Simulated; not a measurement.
# BaAlGeH: electrons along c and perpendicular to it

BaAlGeH in the trigonal space group P3m1, with a = 4.329 Å and c = 5.092 Å. The plot compares the c axis with directions perpendicular to it, at 300 K. Bands from the unnamed code (LDA, 18 × 18 × 12 k-points) were interpolated to a fine mesh. The curves assume rigid bands and one relaxation time τ for all carriers. The cell was relaxed with PBEsol.

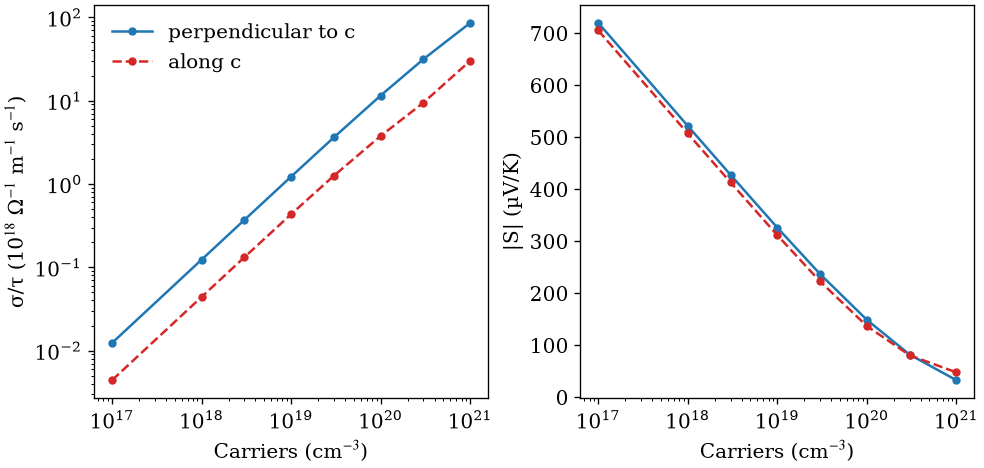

At 10²⁰ electrons per cm³ σ/τ is 3.1 times as large perpendicular to c as along it, while |S| differs by 12 µV/K (149 perpendicular to c, 137 along it). That is typical of a band with unequal masses: the masses set the conductivity in each direction, while the Seebeck coefficient depends mainly on where the Fermi level lies. The ratio is that of σ/τ; a relaxation time that depends on direction would change it. Spin–orbit coupling is left out.

Unless a measurement is named, the values are calculated.

Wall times in the study that this comes from, which may hold more runs than are used here (unnamed code, LDA, BaAlGeH, 4 atoms, k-mesh 9×9×6, cutoff 420 eV), all on 2 threads of AMD EPYC 9R45 (Zen 5), shared host:

| run | dense mesh | runs | wall time |
| --- | --- | --- | --- |
| SCF | – | 1 | 2 s |
| SCF, dense-mesh levels and bands, from a saved state | 18×18×12 | 1 | 11 s |
| SCF and states at listed k-points, from a saved state | – | 3 | 2.3 to 7.4 s each |
